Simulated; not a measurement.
# Geometry relaxation, with input and output: C₂H₈GaP (part 1 of 2)

The run: geometry relaxation of C₂H₈GaP (GaMe2(PH2)). Method and program: RKS PBE0-D4/def2-SVP.

The geometry: GFN2-xTB start. Figures and captions count atoms from 1; the log counts them from 0 in places.

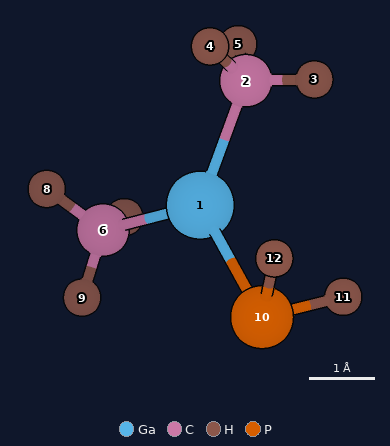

**Figure 1.** The structure as given in the input (ball-and-stick view, seen at a tilt; atoms are numbered from 1 in the order of the input). Sticks mark near contacts.

### Key numbers

| quantity | value |
| --- | --- |
| outcome | converged |
| total energy | −63847.6524 eV |
| mean-field energy | −63847.4401 eV |
| dispersion energy | −0.2123 eV |
| HOMO | −6.72 eV |
| LUMO | −0.84 eV |
| largest force (length of the vector) at the end | 0.019 eV/Å |
| dipole moment | 1.52 D |
| hardware | 4 threads of Arm Neoverse V2, 23 GiB of memory available, shared host |
| wall time | 24 s (CPU time 84 s) |
| peak memory | 0.26 GiB |

### Input
```yaml
crystal:
  periodic: [false, false, false]
  atoms:
    - {symbol: Ga, position_ang: [-0.253900, -0.084460, 0.038790]}
    - {symbol: C, position_ang: [1.807550, -0.113600, 0.018390]}
    - {symbol: H, position_ang: [2.198120, -0.997910, -0.496530]}
    - {symbol: H, position_ang: [2.201760, -0.128770, 1.040290]}
    - {symbol: H, position_ang: [2.206380, 0.775170, -0.477130]}
    - {symbol: C, position_ang: [-1.239510, 1.716370, 0.033950]}
    - {symbol: H, position_ang: [-1.046300, 2.265580, -0.892840]}
    - {symbol: H, position_ang: [-0.907500, 2.350180, 0.861780]}
    - {symbol: H, position_ang: [-2.321270, 1.577540, 0.124660]}
    - {symbol: P, position_ang: [-1.439780, -2.140330, 0.054780]}
    - {symbol: H, position_ang: [-0.786150, -2.506180, -1.127520]}
    - {symbol: H, position_ang: [-0.419380, -2.713590, 0.821380]}
basis:
  gaussian: {orbitals: def2-SVP}
hamiltonian: {xc: pbe0, dispersion: d4}
scf: {lower_state_search: "off"}
output: {orbitals: {seedname: orbitals}}
relax: {f_tol: 0.02, max_steps: 100}
```

Run as:
```bash
dft run in.yaml --threads 4 --pin off --events-out ev --progress --plain --max-ram 3916MiB
```

### Output
```
Functional definition: PBE0
  name "PBE0"
  cite "Adamo & Barone, J. Chem. Phys. 110, 6158 (1999) doi:10.1063/1.478522"
  cite "Perdew, Burke & Ernzerhof, Phys. Rev. Lett. 77, 3865 (1996) doi:10.1103/PhysRevLett.77.3865"
  parent pbe
  parameter a = 0.25
  parameter kappa = 0.804
  parameter beta = 0.06672455060314922
  exchange = (1 - a)*pbe_x(kappa = kappa, mu = beta*pi^2/3) + a*exact_x
  correlation = pbe_c(beta = beta)
these checks for a lower state are left out or cut short: stability, starts, cluster_reference, orbital_swaps, neighbouring_geometries, increment
1267 factors; integrals over basis functions are off by at most 3.8e-4 eV
mean field evaluation 1: about -63837.8871 eV, gradient 6.2e1 eV
mean field evaluation 2: about -63833.2885 eV, gradient 7.3e1 eV
mean field evaluation 4: about -63847.1676 eV, gradient 2.1e0 eV
mean field evaluation 8: about -63847.1819 eV, gradient 1.1e-1 eV
mean field evaluation 16: about -63847.1820 eV, gradient 1.9e-5 eV
mean field -63847.18196125 eV, -2346.3406599016 hartree, gradient 3.0e-6 eV, S^2 0.000000; 0 other end points of the search recorded, 0 dependent functions left out
the calculation of the forces begins
reference -63847.18199087 eV, -2346.3406609902 hartree; 33, 33 occupied and 85, 85 virtual orbitals, 1267 factors
relax step   1: F+E_penalty+E_count = -63847.38847498 eV  Δ(F+E_penalty+E_count) = +0.000e0 eV  max|allowed force component| = 1.073e0 eV/Å  Δτ_max = 0.0000 Å  (15 SCF iters, accepted)
these checks for a lower state are left out or cut short: stability, starts, cluster_reference, orbital_swaps, neighbouring_geometries, increment
1267 factors; integrals over basis functions are off by at most 4.2e-4 eV
mean field -63847.30205513 eV, -2346.3450732702 hartree, gradient 1.7e-6 eV, S^2 0.000000; 0 other end points of the search recorded, 0 dependent functions left out
[... from here on the field's lines of each further geometry are left out, up to the last ...]
relax step   2: F+E_penalty+E_count = -63847.51281318 eV  Δ(F+E_penalty+E_count) = -1.243e-1 eV  max|allowed force component| = 4.156e-1 eV/Å  Δτ_max = 0.0745 Å  (18 SCF iters, accepted)
relax step   3: F+E_penalty+E_count = -63847.52394926 eV  Δ(F+E_penalty+E_count) = -1.114e-2 eV  max|allowed force component| = 7.554e-2 eV/Å  Δτ_max = 0.0467 Å  (17 SCF iters, accepted)
relax step   4: F+E_penalty+E_count = -63847.53913852 eV  Δ(F+E_penalty+E_count) = -1.519e-2 eV  max|allowed force component| = 1.748e-1 eV/Å  Δτ_max = 0.2000 Å  (18 SCF iters, accepted)
relax step   5: F+E_penalty+E_count = -63847.53268240 eV  Δ(F+E_penalty+E_count) = +6.456e-3 eV  max|allowed force component| = 6.994e-1 eV/Å  Δτ_max = 0.1950 Å  (17 SCF iters, rejected (line search))
relax step   6: F+E_penalty+E_count = -63847.54945995 eV  Δ(F+E_penalty+E_count) = -1.032e-2 eV  max|allowed force component| = 1.137e-1 eV/Å  Δτ_max = 0.0975 Å  (18 SCF iters, accepted)
relax step   7: F+E_penalty+E_count = -63847.55994550 eV  Δ(F+E_penalty+E_count) = -1.049e-2 eV  max|allowed force component| = 1.619e-1 eV/Å  Δτ_max = 0.0995 Å  (18 SCF iters, accepted)
relax step   8: F+E_penalty+E_count = -63847.57056425 eV  Δ(F+E_penalty+E_count) = -1.062e-2 eV  max|allowed force component| = 3.335e-1 eV/Å  Δτ_max = 0.1500 Å  (18 SCF iters, accepted)
relax step   9: F+E_penalty+E_count = -63847.59551528 eV  Δ(F+E_penalty+E_count) = -2.495e-2 eV  max|allowed force component| = 1.389e-1 eV/Å  Δτ_max = 0.2000 Å  (17 SCF iters, accepted)
relax step  10: F+E_penalty+E_count = -63847.61370261 eV  Δ(F+E_penalty+E_count) = -1.819e-2 eV  max|allowed force component| = 1.660e-1 eV/Å  Δτ_max = 0.2000 Å  (18 SCF iters, accepted)
relax step  11: F+E_penalty+E_count = -63847.62106203 eV  Δ(F+E_penalty+E_count) = -7.359e-3 eV  max|allowed force component| = 4.709e-1 eV/Å  Δτ_max = 0.1903 Å  (17 SCF iters, accepted)
relax step  12: F+E_penalty+E_count = -63847.64447659 eV  Δ(F+E_penalty+E_count) = -2.341e-2 eV  max|allowed force component| = 8.083e-2 eV/Å  Δτ_max = 0.2000 Å  (17 SCF iters, accepted)
relax step  13: F+E_penalty+E_count = -63847.64778332 eV  Δ(F+E_penalty+E_count) = -3.307e-3 eV  max|allowed force component| = 1.971e-1 eV/Å  Δτ_max = 0.1831 Å  (18 SCF iters, accepted)
relax step  14: F+E_penalty+E_count = -63847.65100707 eV  Δ(F+E_penalty+E_count) = -3.224e-3 eV  max|allowed force component| = 6.512e-2 eV/Å  Δτ_max = 0.0435 Å  (17 SCF iters, accepted)
the calculation of the forces begins
reference -63847.43995666 eV, -2346.3501410582 hartree; 33, 33 occupied and 85, 85 virtual orbitals, 1267 factors
relax step  15: F+E_penalty+E_count = -63847.65214005 eV  Δ(F+E_penalty+E_count) = -1.133e-3 eV  max|allowed force component| = 6.592e-3 eV/Å  Δτ_max = 0.0197 Å  (18 SCF iters, accepted)
these checks for a lower state are left out or cut short: stability, starts, cluster_reference, orbital_swaps, neighbouring_geometries, increment
1267 factors; integrals over basis functions are off by at most 7.3e-4 eV
mean field -63847.44008001 eV, -2346.3501455912 hartree, gradient 1.6e-6 eV, S^2 0.000000; 0 other end points of the search recorded, 0 dependent functions left out
the calculation of the forces begins
reference -63847.44010910 eV, -2346.3501466601 hartree; 33, 33 occupied and 85, 85 virtual orbitals, 1267 factors
relax step  16: F+E_penalty+E_count = -63847.65233307 eV  Δ(F+E_penalty+E_count) = -1.930e-4 eV  max|allowed force component| = 1.813e-2 eV/Å  Δτ_max = 0.0224 Å  (18 SCF iters, accepted)
```

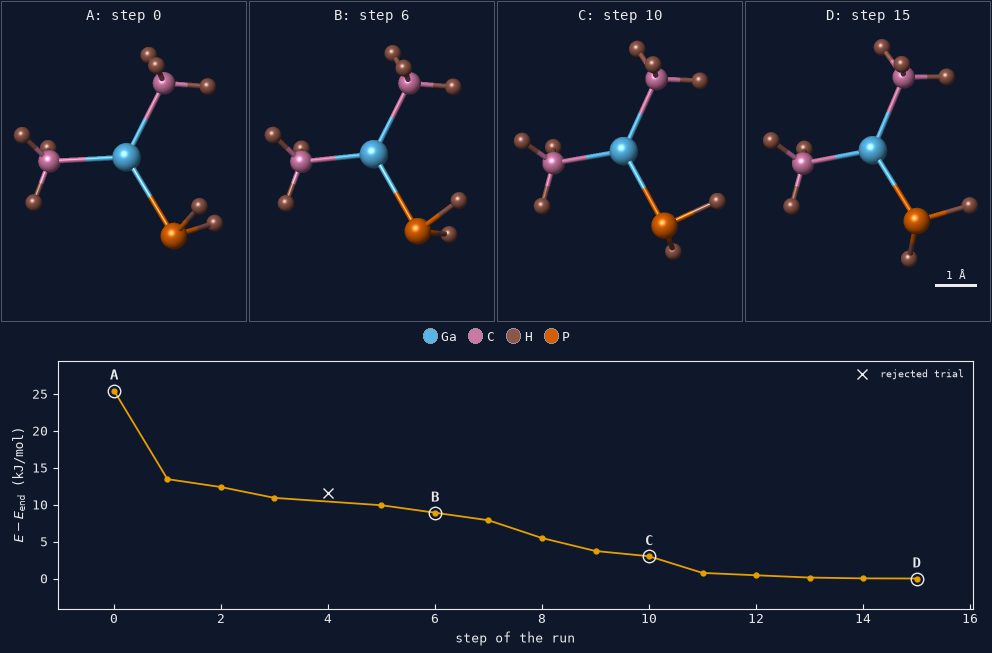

**Figure 2.** Frames of the relaxation (ball-and-stick view, seen at a tilt) above the curves, on which the letters mark them (the first geometry is step 0 here and step 1 in the log).

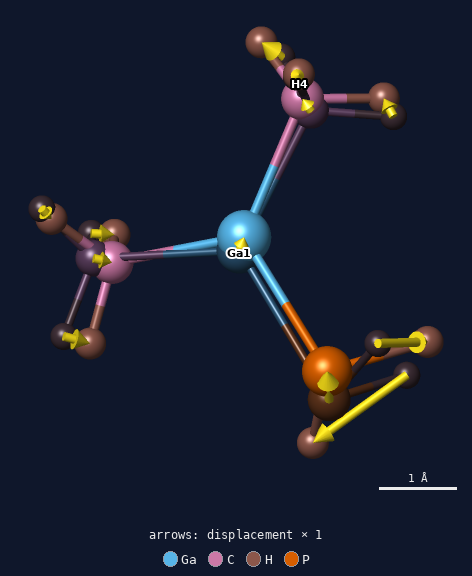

**Figure 3.** Start (faint) and end (solid) with the displacements as yellow arrows, at true length (ball-and-stick view, seen at a tilt). The two geometries are laid on each other by the best rigid fit. H11 moves most after the best rigid fit: 1.55 Å. By element the largest moves are H 1.55 Å, P 0.61 Å, C 0.25 Å, Ga 0.20 Å. Among the contacts that change: Ga1–C2 2.062 → 1.972 Å, Ga1–C6 2.053 → 1.971 Å, Ga1–P10 2.373 → 2.329 Å, P10–H11 1.400 → 1.429 Å. Among the angles that change: Ga1–P10–H11 89.3° → 95.2°, Ga1–P10–H12 89.7° → 95.5°, H11–P10–H12 90.9° → 95.0°. The energy falls by 25.5 kJ/mol in 15 geometry steps. The largest force component goes from 1.1 to 0.018 eV/Å. The line search rejected the trial step at point 4 (counted from 0) and went back. (Atoms are counted from 1 in the order of the input.)

```
Total energy: -63847.65236216 eV, -2346.3579468162 hartree
Atom 0 at    -0.068490    -0.084901     0.106461 Å, force    -0.006904     0.000154     0.003535 eV/Å
Atom 1 at     1.899167     0.009693     0.194361 Å, force     0.000277    -0.001275    -0.002248 eV/Å
Atom 2 at     2.361475    -0.763271    -0.439380 Å, force    -0.001499     0.001640     0.002682 eV/Å
Atom 3 at     2.227973    -0.185149     1.229003 Å, force     0.002634    -0.000107    -0.001389 eV/Å
Atom 4 at     2.286737     0.993938    -0.107886 Å, force    -0.003396    -0.001696     0.001328 eV/Å
Atom 5 at    -1.184724     1.517339    -0.159926 Å, force     0.004847     0.006423     0.001533 eV/Å
Atom 6 at    -0.907835     2.017996    -1.102325 Å, force     0.000068    -0.001562     0.003055 eV/Å
Atom 7 at    -0.995615     2.238819     0.652643 Å, force    -0.002052    -0.001643    -0.006218 eV/Å
Atom 8 at    -2.261022     1.296013    -0.184963 Å, force     0.001186    -0.003524     0.000845 eV/Å
Atom 9 at    -1.092735    -2.130523     0.542669 Å, force     0.006311    -0.001905    -0.018129 eV/Å
Atom 10 at    -2.076641    -2.003736    -0.485363 Å, force     0.008345     0.000787     0.008200 eV/Å
Atom 11 at    -0.188270    -2.906218    -0.245295 Å, force    -0.009818     0.002707     0.006804 eV/Å
Dipole moment:     0.134289     0.221173    -0.183696 e Å
Checks for a lower state left out: stability, starts, cluster_reference, orbital_swaps, neighbouring_geometries, increment
```

### Trajectory as extended XYZ (Å, eV, eV/Å), 16 frames, from step=1 to step=16
```
12
Properties=species:S:1:pos:R:3:forces:R:3 step=1 energy=-63847.38847
Ga   -0.2539   -0.0845    0.0388    0.5520   0.8087  -0.0353
C     1.8075   -0.1136    0.0184   -1.0731  -0.0575  -0.0745
H     2.1981   -0.9979   -0.4965   -0.0335  -0.1938  -0.0727
H     2.2018   -0.1288    1.0403    0.0017   0.0004   0.2688
H     2.2064    0.7752   -0.4771    0.0335   0.2735  -0.1059
C    -1.2395    1.7164    0.0340    0.3152  -1.0250   0.0227
H    -1.0463    2.2656   -0.8928    0.1319   0.0675  -0.2460
H    -0.9075    2.3502    0.8618    0.1731   0.0894   0.2120
H    -2.3213    1.5775    0.1247   -0.1824  -0.0778   0.0139
P    -1.4398   -2.1403    0.0548   -0.7294   0.6595   0.2598
H    -0.7862   -2.5062   -1.1275    0.3027  -0.1899  -0.6940
H    -0.4194   -2.7136    0.8214    0.5082  -0.3550   0.4513
12
Properties=species:S:1:pos:R:3:forces:R:3 step=2 energy=-63847.51281
Ga   -0.2329   -0.0517    0.0310    0.1984   0.2177   0.0380
C     1.7625   -0.0909    0.0150   -0.4156  -0.0035  -0.0698
H     2.1316   -0.9897   -0.4999    0.0355  -0.0055   0.0186
H     2.1316   -0.1167    1.0523    0.0396  -0.0026   0.0436
H     2.1704    0.8051   -0.4737    0.0623   0.0380   0.0067
C    -1.2123    1.6822    0.0313    0.1111  -0.4098   0.0005
H    -1.0065    2.2164   -0.9086    0.0044   0.0713  -0.0321
H    -0.8458    2.3086    0.8586    0.0136   0.0609   0.0127
H    -2.2979    1.5487    0.1350   -0.0074   0.0210  -0.0054
P    -1.4104   -2.0971    0.0679   -0.3147   0.1613   0.1155
H    -0.7858   -2.4770   -1.1526    0.0971  -0.0696  -0.2135
H    -0.4047   -2.7380    0.8436    0.1757  -0.0792   0.0851
12
Properties=species:S:1:pos:R:3:forces:R:3 step=3 energy=-63847.52395
Ga   -0.2165   -0.0525    0.0413   -0.0449   0.0171  -0.0755
C     1.7551   -0.0798    0.0188   -0.0288  -0.0278   0.0003
H     2.1354   -0.9712   -0.5020    0.0285   0.0086   0.0149
H     2.1227   -0.1207    1.0582    0.0288  -0.0069   0.0027
H     2.1747    0.8236   -0.4503   -0.0055  -0.0107   0.0157
C    -1.1999    1.6525    0.0268    0.0075  -0.0061   0.0280
H    -1.0111    2.1843   -0.9207   -0.0063   0.0165   0.0041
H    -0.8264    2.2991    0.8382   -0.0234   0.0300  -0.0185
H    -2.2844    1.5205    0.1466    0.0062   0.0146  -0.0052
P    -1.4309   -2.0775    0.0781    0.0649   0.0109   0.0628
H    -0.8291   -2.4648   -1.1653   -0.0080   0.0070  -0.0062
H    -0.3894   -2.7136    0.8302   -0.0190  -0.0532  -0.0229
12
Properties=species:S:1:pos:R:3:forces:R:3 step=4 energy=-63847.53914
Ga   -0.2094   -0.0433    0.0348    0.0192  -0.0376   0.1748
C     1.7619   -0.0872    0.0466    0.0105   0.0748  -0.0567
H     2.1510   -0.9612   -0.4955    0.0027  -0.0157  -0.0194
H     2.1209   -0.1663    1.0865   -0.0202   0.0033   0.0283
H     2.1928    0.8288   -0.3872    0.0233  -0.0214   0.0150
C    -1.2053    1.6565    0.0011   -0.0336   0.0004  -0.1530
H    -1.0207    2.1791   -0.9533   -0.0044   0.0073   0.0182
H    -0.8529    2.3281    0.8009    0.0165  -0.0307   0.0195
H    -2.2899    1.5137    0.1091    0.0083   0.0048   0.0177
P    -1.3883   -2.0801    0.2002    0.0970  -0.0476  -0.1032
H    -1.0131   -2.3870   -1.1564   -0.0906   0.0328   0.0801
H    -0.2470   -2.7812    0.7131   -0.0289   0.0297  -0.0211
```
